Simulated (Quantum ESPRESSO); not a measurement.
# Zn (Zinc): functionals and potentials for phonons, part 2 of 3

Aim: how far do the phonons of Zn (Zinc) hang on the functional and the potentials?

Quantum ESPRESSO 7.5; DFT LDA, scalar-relativistic, plane waves, PseudoDojo norm-conserving pseudopotentials.

So far. Step 2 (A probe with smearing): No gap opens on this mesh, so smearing is kept; the start stands at -8.9 GPa. Step 4 (Self-consistent run for the response): The cell stands at 0.15 GPa, close enough for phonons.

The database entry behind the starting cell differs from later determinations by our own check (about 0.3 % long), so it need not match the best structure at ambient conditions.

## Step 5: Linear response at Γ

At q = 0 one unit cell holds all displacements; symmetry groups them into irreducible representations that are solved one by one. With smeared occupations no response to a homogeneous field can be asked.

ph.in

```
phonons
 &inputph
    prefix='x',
    outdir='./tmp',
    fildyn='g.dyn',
    tr2_ph=1.0d-18,
    alpha_mix(1)=0.4,
    nmix_ph=8,
 /
0.000000000000 0.000000000000 0.000000000000
```

On the command line:

```bash
$ OMP_NUM_THREADS=1 mpirun -n 8 ph.x -nk 8 -in ph.in > ph.out
```

The program printed:

```text
[banners, grids, parts of the stress and lines that vanish by symmetry left out]
[banner, memory and clock lines left out]
Program PHONON v.7.5

     ./tmp/x.save/

     IMPORTANT: XC functional enforced from input :
     Exchange-correlation= PW
                           (   1   4   0   0   0   0   0)
     Any further DFT definition will be discarded
     Please, verify this is what you really want

     G-vector sticks info

     Reading collected, re-writing distributed wavefunctions in ./tmp/

     Number and degeneracy of irreps per q-point
       N         xq(1)         xq(2)         xq(3)   N irreps
       1   0.000000000   0.000000000   0.000000000       4
        1   2   1   2

     Calculation of q =    0.0000000   0.0000000   0.0000000

     phonons

     bravais-lattice index     =            0
     lattice parameter (alat)  =       4.7976  a.u.
     unit-cell volume          =     186.4131 (a.u.)^3
     number of atoms/cell      =            2
     number of atomic types    =            1
     kinetic-energy cut-off    =      84.0000  Ry
     charge density cut-off    =     336.0000  Ry
     convergence threshold     =      1.0E-18
     beta                      =       0.4000
     number of iterations used =            8
     Exchange-correlation= PW
                           (   1   4   0   0   0   0   0)

     celldm(1)=    4.79762  celldm(2)=    0.00000  celldm(3)=    0.00000
     celldm(4)=    0.00000  celldm(5)=    0.00000  celldm(6)=    0.00000

     crystal axes: (cart. coord. in units of alat)
               a(1) = (  1.0000  0.0000  0.0000 )
               a(2) = ( -0.5000  0.8660  0.0000 )
               a(3) = (  0.0000  0.0000  1.9493 )

     reciprocal axes: (cart. coord. in units 2 pi/alat)
               b(1) = (  1.0000  0.5774 -0.0000 )
               b(2) = (  0.0000  1.1547  0.0000 )
               b(3) = (  0.0000 -0.0000  0.5130 )

     Atoms inside the unit cell:

     Cartesian axes

     site n.  atom      mass           positions (alat units)
        1  Zn     65.3800   tau(    1) = (   -0.00000    0.57735    0.48731  )
        2  Zn     65.3800   tau(    2) = (    0.50000    0.28868    1.46194  )

     Computing dynamical matrix for
                    q = (   0.0000000   0.0000000   0.0000000 )

     25 Sym.Ops. (with q -> -q+G )

     G cutoff =  195.8986  (  19267 G-vectors)     FFT grid: ( 27, 27, 60)

     number of k points=   150  Marzari-Vanderbilt smearing, width (Ry)=  0.0200

     PseudoPot. # 1 for Zn read from file:
     ./pseudo/Zn.upf
     Pseudo is Norm-conserving + core correction, Zval = 20.0
     Using radial grid of 1296 points,  6 beta functions with:
                l(1) =   0
                l(2) =   0
                l(3) =   1
                l(4) =   1
                l(5) =   2
                l(6) =   2

     Mode symmetry, D_6h(6/mmm) point group:

     Atomic displacements:
     There are    4 irreducible representations

     Representation     1      1 modes -  To be done

     Representation     2      2 modes -  To be done

     Representation     3      1 modes -  To be done

     Representation     4      2 modes -  To be done

     Alpha used in Ewald sum =   2.8000

     Representation #   1 mode #   1

     Self-consistent Calculation
      iter #   1   av.it.:  10.5
      thresh= 1.000E-02 alpha_mix =  0.400 |ddv_scf|^2 =  3.625E-03
      iter #   2   av.it.:  10.8
      thresh= 6.021E-03 alpha_mix =  0.400 |ddv_scf|^2 =  4.804E-04
      iter #   3   av.it.:  10.1
      thresh= 2.192E-03 alpha_mix =  0.400 |ddv_scf|^2 =  3.870E-06
      iter #   4   av.it.:  11.7
      thresh= 1.967E-04 alpha_mix =  0.400 |ddv_scf|^2 =  5.768E-09
      iter #   5   av.it.:  11.9
      thresh= 7.595E-06 alpha_mix =  0.400 |ddv_scf|^2 =  1.095E-09
      iter #   6   av.it.:  12.9
      thresh= 3.310E-06 alpha_mix =  0.400 |ddv_scf|^2 =  6.826E-12
      iter #   7   av.it.:  12.4
      thresh= 2.613E-07 alpha_mix =  0.400 |ddv_scf|^2 =  3.192E-14
      iter #   8   av.it.:  12.4
      thresh= 1.787E-08 alpha_mix =  0.400 |ddv_scf|^2 =  2.619E-15
      iter #   9   av.it.:  12.3
      thresh= 5.118E-09 alpha_mix =  0.400 |ddv_scf|^2 =  5.109E-18
      iter #  10   av.it.:  11.1
      thresh= 2.260E-10 alpha_mix =  0.400 |ddv_scf|^2 =  1.111E-18
      iter #  11   av.it.:  12.0
      thresh= 1.054E-10 alpha_mix =  0.400 |ddv_scf|^2 =  1.478E-21

     End of self-consistent calculation

     Convergence has been achieved

     Representation #   2 modes #   2   3

     Self-consistent Calculation
      iter #   1   av.it.:   9.8
      thresh= 1.000E-02 alpha_mix =  0.400 |ddv_scf|^2 =  3.427E-05
      iter #   2   av.it.:  12.3
      thresh= 5.854E-04 alpha_mix =  0.400 |ddv_scf|^2 =  4.197E-06
      iter #   3   av.it.:  12.9
      thresh= 2.049E-04 alpha_mix =  0.400 |ddv_scf|^2 =  6.318E-09
[...]
End of self-consistent calculation

     Convergence has been achieved

     Representation #   3 mode #   4

     Self-consistent Calculation
[...]
End of self-consistent calculation

     Convergence has been achieved

     Representation #   4 modes #   5   6

     Self-consistent Calculation
[...]
iter #   3   av.it.:  12.9
      thresh= 2.032E-04 alpha_mix =  0.400 |ddv_scf|^2 =  3.801E-09
      iter #   4   av.it.:  13.1
      thresh= 6.166E-06 alpha_mix =  0.400 |ddv_scf|^2 =  1.159E-10
      iter #   5   av.it.:  13.4
      thresh= 1.076E-06 alpha_mix =  0.400 |ddv_scf|^2 =  2.066E-12
      iter #   6   av.it.:  13.5
      thresh= 1.437E-07 alpha_mix =  0.400 |ddv_scf|^2 =  8.893E-15
      iter #   7   av.it.:  12.7
      thresh= 9.430E-09 alpha_mix =  0.400 |ddv_scf|^2 =  1.993E-15
      iter #   8   av.it.:  13.7
      thresh= 4.464E-09 alpha_mix =  0.400 |ddv_scf|^2 =  1.444E-17
      iter #   9   av.it.:  13.9
      thresh= 3.800E-10 alpha_mix =  0.400 |ddv_scf|^2 =  4.448E-20

     End of self-consistent calculation

     Convergence has been achieved

     Number of q in the star =    1
     List of q in the star:
          1   0.000000000   0.000000000   0.000000000

     Diagonalizing the dynamical matrix

     q = (    0.000000000   0.000000000   0.000000000 )

 **************************************************************************
     freq (    1) =      -0.101985 [THz] =      -3.401863 [cm-1]
     freq (    2) =      -0.101985 [THz] =      -3.401863 [cm-1]
     freq (    3) =      -0.087080 [THz] =      -2.904672 [cm-1]
     freq (    4) =       2.385216 [THz] =      79.562248 [cm-1]
     freq (    5) =       2.385216 [THz] =      79.562248 [cm-1]
     freq (    6) =       4.181514 [THz] =     139.480279 [cm-1]
 **************************************************************************

     Mode symmetry, D_6h(6/mmm) point group:

     freq (   1-   2) =         -3.4  [cm-1]   --> E_1u            I
     freq (   3-   3) =         -2.9  [cm-1]   --> A_2u            I
     freq (   4-   5) =         79.6  [cm-1]   --> E_2g            R
     freq (   6-   6) =        139.5  [cm-1]   --> B_1g
```

Run time: 5.6 min. Hardware: 8 MPI ranks of Arm Neoverse V1, shared host; 45 min of CPU time.

Numbers from this step:

```yaml
largest_acoustic_frequency_at_the_zone_centre_before_the_sum_rule: -3.4 cm⁻¹
highest_optical_zone_centre_mode_no_lo_to_term: 139.5 cm⁻¹
lowest_optical_zone_centre_mode: 79.56 cm⁻¹
```

The acoustic modes at Γ come out as far as 3.4 cm⁻¹ from zero, where they should vanish, a small numerical error.

## Step 6: Modes with the sum rule

A rigid shift of the crystal must cost nothing, but grids and finite bases break this; the acoustic sum rule is imposed before the matrix is diagonalised again.

dynmat.in

```
 &input
    fildyn='g.dyn',
    asr='crystal',
    fileig='dynmat.eig',
 /
```

On the command line:

```bash
$ dynmat.x -in dynmat.in > dynmat.out
```

The program printed:

```text
[banner, memory and clock lines left out]
Program DYNMAT v.7.5

     Reading Dynamical Matrix from file g.dyn
     ...Force constants read
     ...epsilon and Z* not read (not found on file)
     Acoustic Sum Rule: || Z*(ASR) - Z*(orig)|| =    0.000000E+00
     Acoustic Sum Rule: ||dyn(ASR) - dyn(orig)||=    9.111953E-05
     A direction for q was not specified:TO-LO splitting will be absent

     Polarizability (A^3 units)
     multiply by 1.000000 for Clausius-Mossotti correction
         0.000000    0.000000    0.000000
         0.000000    0.000000    0.000000
         0.000000    0.000000    0.000000

     IR activities are in (D/A)^2/amu units

# mode   [cm-1]    [THz]      IR
    1     -0.00   -0.0000    0.0000
    2      0.00    0.0000    0.0000
    3      0.00    0.0000    0.0000
    4     79.56    2.3852    0.0000
    5     79.56    2.3852    0.0000
    6    139.48    4.1815    0.0000
```

The job ended after 0.47 s (1 thread).

Unit eigenvectors of the mass-weighted matrix after the sum rule; no LO-TO term. Modes at Γ:

```tsv
mode	frequency (cm⁻¹)	symmetry
1	0.0	acoustic
2	0.0	acoustic
3	0.0	acoustic
4	79.6	E2g
5	79.6	E2g
6	139.5	B1g
```

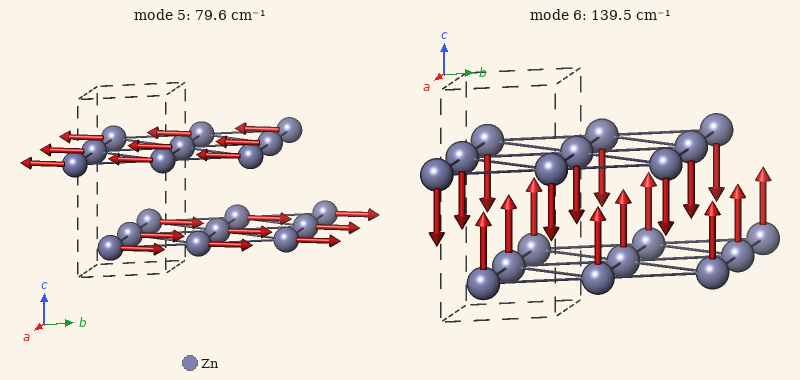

Displacement patterns of modes 5 and 6 at Γ; arrows are exaggerated. 3×3×1 cells are drawn.

The rule moves no optical mode by more than 0.1 cm⁻¹.

## Step 7: Relaxing the cell and atoms, PBE, PseudoDojo NC

Each level has its own equilibrium cell, and frequencies belong to that cell.

The potential files change with the level, under the same file names as before.

This step: DFT PBE, scalar-relativistic, plane waves, PseudoDojo norm-conserving pseudopotentials (Quantum ESPRESSO 7.5).

relax.in

```
 &control
    calculation='vc-relax',
    prefix='x',
    outdir='./tmp',
    pseudo_dir='./pseudo',
    tprnfor=.true.,
    tstress=.true.,
    forc_conv_thr=2.0d-05,
    etot_conv_thr=1.0d-07,
    nstep=40,
 /
 &system
    ibrav=0,
    nat=2,
    ntyp=1,
    ecutwfc=101,
    occupations='smearing',
    smearing='mv',
    degauss=0.02,
 /
 &electrons
    conv_thr=1.0d-11,
    mixing_beta=0.7,
    electron_maxstep=100,
 /
 &ions
 /
 &cell
    press_conv_thr=0.2,
 /
ATOMIC_SPECIES
 Zn     65.3800  Zn.upf
CELL_PARAMETERS angstrom
     2.538791680    0.000000000    0.000000000
    -1.269395840    2.198658090    0.000000000
     0.000000000    0.000000000    4.948743795
ATOMIC_POSITIONS crystal
 Zn     0.333333333   0.666666667   0.250000000
 Zn     0.666666667   0.333333333   0.750000000
K_POINTS automatic
 18 18 8 0 0 0
```

On the command line:

```bash
$ OMP_NUM_THREADS=1 mpirun -n 8 pw.x -nk 8 -in relax.in > relax.out
```

The program printed:

```text
[banners, grids, parts of the stress and lines that vanish by symmetry left out]
[banner, memory and clock lines left out]
Program PWSCF v.7.5

[...]
kinetic-energy cutoff     =     101.0000  Ry
     charge density cutoff     =     404.0000  Ry
     scf convergence threshold =      1.0E-11
[...]
energy convergence thresh.=      1.0E-07
     force convergence thresh. =      2.0E-05
     press convergence thresh. =      2.0E-01
     Exchange-correlation= PBE
                           (   1   4   3   4   0   0   0)
[...]
24 Sym. Ops., with inversion, found (12 have fractional translation)
[...]
number of k points=   185  Marzari-Vanderbilt smearing, width (Ry)=  0.0200
[...]
End of self-consistent calculation
[...]
the Fermi energy is    16.8178 ev
!    total energy              =    -836.15752272 Ry
[...]
charge density cutoff     =     404.0000  Ry
     scf convergence threshold =      1.0E-13
[...]
press convergence thresh. =      2.0E-01
     Exchange-correlation= PBE
                           (   1   4   3   4   0   0   0)
[...]
24 Sym. Ops., with inversion, found (12 have fractional translation)
[...]
number of k points=   185  Marzari-Vanderbilt smearing, width (Ry)=  0.0200
[...]
End of self-consistent calculation
[...]
the Fermi energy is    14.9173 ev
!    total energy              =    -836.16392728 Ry
[...]
convergence has been achieved in  14 iterations
[...]
atom    1 type  1   force =     0.00000000   -0.00000000    0.00000000
     atom    2 type  1   force =    -0.00000000    0.00000000   -0.00000000
     Total force =     0.000000     Total SCF correction =     0.000000
[...]
total   stress  (Ry/bohr**3)                   (kbar)     P=        0.07
[...]
XML data file, charge density, pseudopotentials, collected wavefunctions
```

Elapsed: 3.3 min, on 8 MPI ranks; 26 min of CPU time.

Step by step:

```tsv
step	energy less that of the first step (eV)	largest force (eV/Å)	pressure (GPa)	volume (Å³)
1	0.0000	0.0000	10.71	27.62
2	-0.0719	0.0000	3.98	29.16
3	-0.0862	0.0000	0.75	30.14
4	-0.0868	0.0000	0.10	30.38
5	-0.0869	0.0000	-0.02	30.43
6	-0.0870	0.0000	-0.09	30.48
7	-0.0870	0.0000	-0.05	30.48
8	-0.0870	0.0000	-0.01	30.47
9	-0.0870	0.0000	0.00	30.46
10	-0.0871	0.0000	0.01	30.46
```

```tsv
conventional cell, symmetrised	before	after	change
a (Å)	2.539	2.628	+3.5 %
b (Å)	2.539	2.628	+3.5 %
c (Å)	4.949	5.094	+2.9 %
volume (Å³/atom)	13.81	15.23	+10.3 %
```

Final coordinates:

```
CELL_PARAMETERS angstrom
2.62771 0.00000 0.00000
-1.31385 2.27566 0.00000
0.00000 0.00000 5.09396
ATOMIC_POSITIONS crystal
Zn 0.33333 0.66667 0.25000
Zn 0.66667 0.33333 0.75000
```

Numbers from this step:

```
volume per atom : 15.23 Å³
pressure        : 0.006667 GPa
```

The volume changes by +10.3 % from the cell with which this run began.

## Step 8: Ground state, PBE, PseudoDojo NC

scf.in

```
 &control
    calculation='scf',
    prefix='x',
    outdir='./tmp',
    pseudo_dir='./pseudo',
    tprnfor=.true.,
    tstress=.true.,
 /
 &system
    ibrav=0,
    nat=2,
    ntyp=1,
    ecutwfc=84.0,
    occupations='smearing',
    smearing='mv',
    degauss=0.02,
 /
 &electrons
    conv_thr=1.0d-12,
    mixing_beta=0.7,
    electron_maxstep=100,
 /
ATOMIC_SPECIES
 Zn     65.3800  Zn.upf
CELL_PARAMETERS angstrom
     2.627707125    0.000000000    0.000000000
    -1.313853562    2.275661124    0.000000000
     0.000000000    0.000000000    5.093964770
ATOMIC_POSITIONS crystal
 Zn     0.333333333   0.666666667   0.250000000
 Zn     0.666666667   0.333333333   0.750000000
K_POINTS automatic
 20 20 8 0 0 0
```

On the command line:

```bash
$ OMP_NUM_THREADS=1 mpirun -n 8 pw.x -nk 8 -in scf.in > scf.out
```

The program printed:

```text
[banners, grids, parts of the stress and lines that vanish by symmetry left out]
[banner, memory and clock lines left out]
Program PWSCF v.7.5

[...]
kinetic-energy cutoff     =      84.0000  Ry
     charge density cutoff     =     336.0000  Ry
     scf convergence threshold =      1.0E-12
[...]
Exchange-correlation= PBE
                           (   1   4   3   4   0   0   0)
[...]
24 Sym. Ops., with inversion, found (12 have fractional translation)
[...]
number of k points=   220  Marzari-Vanderbilt smearing, width (Ry)=  0.0200
[...]
End of self-consistent calculation
[...]
the Fermi energy is    14.9662 ev
!    total energy              =    -836.16325758 Ry
[...]
convergence has been achieved in  12 iterations
[...]
atom    1 type  1   force =     0.00000000    0.00000000    0.00000000
     atom    2 type  1   force =     0.00000000   -0.00000000    0.00000000
     Total force =     0.000000     Total SCF correction =     0.000000
[...]
total   stress  (Ry/bohr**3)                   (kbar)     P=        0.75
[...]
XML data file, charge density, pseudopotentials, collected wavefunctions
```

The job ended after 34 s (8 MPI ranks; 4.5 min of CPU time).

Numbers from this step:

* pressure: 0.07500 GPa

## Step 9: Linear response at Γ, PBE, PseudoDojo NC

It starts from a fresh copy of the ground state of step 8.

ph.in is that of step 5.

On the command line:

```bash
$ OMP_NUM_THREADS=1 mpirun -n 8 ph.x -nk 8 -in ph.in > ph.out
```

The program printed:

```text
[banners, grids, parts of the stress and lines that vanish by symmetry left out]
[banner, memory and clock lines left out]
Program PHONON v.7.5

[...]
Exchange-correlation= PBE
                           (   1   4   3   4   0   0   0)
[...]
kinetic-energy cut-off    =      84.0000  Ry
     charge density cut-off    =     336.0000  Ry
     convergence threshold     =      1.0E-18
[...]
Exchange-correlation= PBE
                           (   1   4   3   4   0   0   0)
[...]
q = (   0.0000000   0.0000000   0.0000000 )
     25 Sym.Ops. (with q -> -q+G )
     G cutoff =  209.8607  (  21411 G-vectors)     FFT grid: ( 30, 30, 60)
     number of k points=   220  Marzari-Vanderbilt smearing, width (Ry)=  0.0200
[...]
Mode symmetry, D_6h(6/mmm) point group:
[...]
Representation #   1 mode #   1
[...]
End of self-consistent calculation
     Convergence has been achieved
     Representation #   2 modes #   2   3
[...]
End of self-consistent calculation
     Convergence has been achieved
     Representation #   3 mode #   4
[...]
End of self-consistent calculation
     Convergence has been achieved
     Representation #   4 modes #   5   6
[...]
End of self-consistent calculation
     Convergence has been achieved
[...]
q = (    0.000000000   0.000000000   0.000000000 )
[...]
freq (    1) =       0.223136 [THz] =       7.443016 [cm-1]
     freq (    2) =       0.223136 [THz] =       7.443016 [cm-1]
     freq (    3) =       0.406153 [THz] =      13.547811 [cm-1]
     freq (    4) =       1.960624 [THz] =      65.399385 [cm-1]
     freq (    5) =       1.960624 [THz] =      65.399385 [cm-1]
     freq (    6) =       3.765792 [THz] =     125.613295 [cm-1]
[...]
Mode symmetry, D_6h(6/mmm) point group:
     freq (   1-   2) =          7.4  [cm-1]   --> E_1u            I
     freq (   3-   3) =         13.5  [cm-1]   --> A_2u            I
     freq (   4-   5) =         65.4  [cm-1]   --> E_2g            R
     freq (   6-   6) =        125.6  [cm-1]   --> B_1g
```

Wall time 8.7 min (8 MPI ranks); 69 min of CPU time.

Numbers from this step:

```
largest acoustic frequency at the zone centre before the sum rule : 13.55 cm⁻¹
highest optical zone-centre mode (no LO-TO term)                  : 125.6 cm⁻¹
lowest optical zone-centre mode                                   : 65.4 cm⁻¹
```

The acoustic modes at Γ come out as far as 13.6 cm⁻¹ from zero, where they should vanish, a sizeable error of basis and grid.

## Step 10: Modes with the sum rule, PBE, PseudoDojo NC

dynmat.in is that of step 6.

On the command line:

```bash
$ dynmat.x -in dynmat.in > dynmat.out
```

The program printed:

```text
[banner, memory and clock lines left out]
Program DYNMAT v.7.5

     Reading Dynamical Matrix from file g.dyn
     ...Force constants read
     ...epsilon and Z* not read (not found on file)
     Acoustic Sum Rule: || Z*(ASR) - Z*(orig)|| =    0.000000E+00
     Acoustic Sum Rule: ||dyn(ASR) - dyn(orig)||=    9.875249E-04
     A direction for q was not specified:TO-LO splitting will be absent

     Polarizability (A^3 units)
     multiply by 1.000000 for Clausius-Mossotti correction
         0.000000    0.000000    0.000000
         0.000000    0.000000    0.000000
         0.000000    0.000000    0.000000

     IR activities are in (D/A)^2/amu units

# mode   [cm-1]    [THz]      IR
    1      0.00    0.0000    0.0000
    2      0.00    0.0000    0.0000
    3      0.00    0.0000    0.0000
    4     65.40    1.9606    0.0000
    5     65.40    1.9606    0.0000
    6    125.61    3.7658    0.0000
```

Wall time 0.45 s (1 thread).

Unit eigenvectors of the mass-weighted matrix after the sum rule; no LO-TO term. Modes at Γ:

```tsv
mode	frequency (cm⁻¹)	symmetry
1	0.0	acoustic
2	0.0	acoustic
3	0.0	acoustic
4	65.4	E2g
5	65.4	E2g
6	125.6	B1g
```

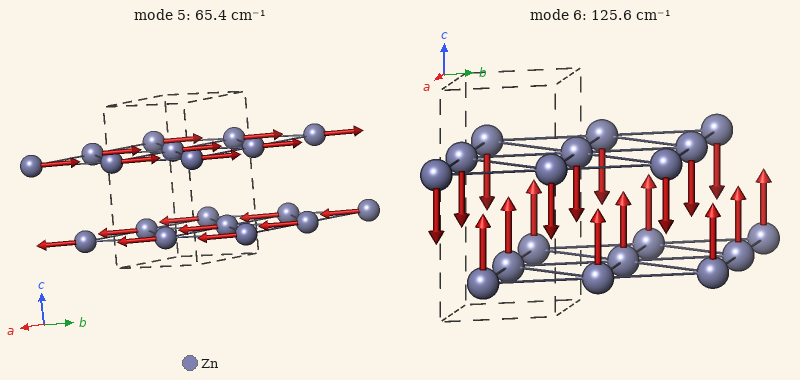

Displacement patterns of modes 5 and 6 at Γ; arrows are exaggerated. 3×3×1 cells are drawn.

With PBE and PseudoDojo NC the highest optical mode lies at 126 cm⁻¹, -9.9 % from the first level, in a cell 10.3 % larger.

[end of part 2 of 3]

[Host names and launcher messages were left out of these logs when they were recorded.]

[Logs are printed without paths, hosts, clocks, repeated set-up lines and the standing remarks that a program may print on its own settings, such as how far it seeks lower states.]

[Hosts, paths, dates, database ids (printed as entryN), source tags and the programs' standing remarks are cut or masked in the printed files.]
